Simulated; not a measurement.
# Formation energy of B_Mg in MgO

B on a Mg site (B_Mg) in MgO (Fm3̄m), in a supercell of 54 atoms. The total energies were computed with r²SCAN. Formation energies are given with chemical potentials of the pure elements. For Mg that is the Mg-rich limit. Other conditions shift all charge states alike, by an amount that depends on the compounds of B too. The solid line is the lowest formation energy, dotted lines continue each charge state, and the slope is the charge.

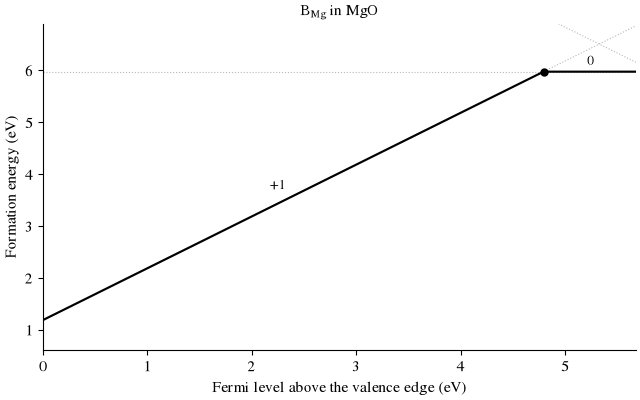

As the Fermi level rises through the gap, the lowest state goes +1 → 0. The transition level is ε(+1/0) = 4.79 eV, counted from the valence edge. ε(0/−1) lies less than 0.2 eV outside the gap, too little to rule it out inside.

Charge states from +1 to −1 were run. Charged states carry corrections for the periodic images and the potential's zero, of up to 0.42 eV. The gap is 5.68 eV in r²SCAN, as a rule still less than the measured one. B is taken from the pure element. If one of its compounds is more stable under these conditions, the defect costs more, by the same amount in every charge state.

Wall times in the study that this comes from, which may hold more runs than are used here, all on 4 threads of Arm Neoverse V1, shared host:

| run | level | formula | atoms | charge | k-mesh | cutoff | runs | wall time |
| --- | --- | --- | --- | --- | --- | --- | --- | --- |
| relaxation of atoms | r2SCAN | Mg26BO27 | 54 | -1 | 1×1×1 | 500 eV | 1 | 2.2 min |
| relaxation of atoms | r2SCAN, spin-polarised | Mg26BO27 | 54 | 0 | 1×1×1 | 500 eV | 1 | 5.1 min |
| relaxation of atoms | r2SCAN | Mg26BO27 | 54 | +1 | 1×1×1 | 500 eV | 1 | 2.3 min |
| SCF and bands | r2SCAN | MgO | 2 | 0 | 3×3×3 | 500 eV | 1 | 0.94 s |
| SCF, from a saved state | r2SCAN | Mg26BO27 | 54 | -1 | 2×2×2 | 500 eV | 1 | 68 s |
| SCF, from a saved state | r2SCAN, spin-polarised | Mg26BO27 | 54 | 0 | 2×2×2 | 500 eV | 2 | 2.6 to 3.1 min each |
| SCF and fields at the nuclei, from a saved state | r2SCAN, spin-polarised | Mg26BO27 | 54 | 0 | 2×2×2 | 500 eV | 1 | 2.4 min |
| SCF, from a saved state | r2SCAN | Mg26BO27 | 54 | +1 | 2×2×2 | 500 eV | 1 | 61 s |
| SCF and bands | r2SCAN | MgO | 2 | 0 | 6×6×6 | 500 eV | 1 | 1.1 s |
| place-levels (post-processing) | r2SCAN | Mg26BO27 | 54 | 0 | – | – | 1 | 0.34 s |

Each time is that of one step. Some steps read the files of earlier runs, which need not all be listed here.
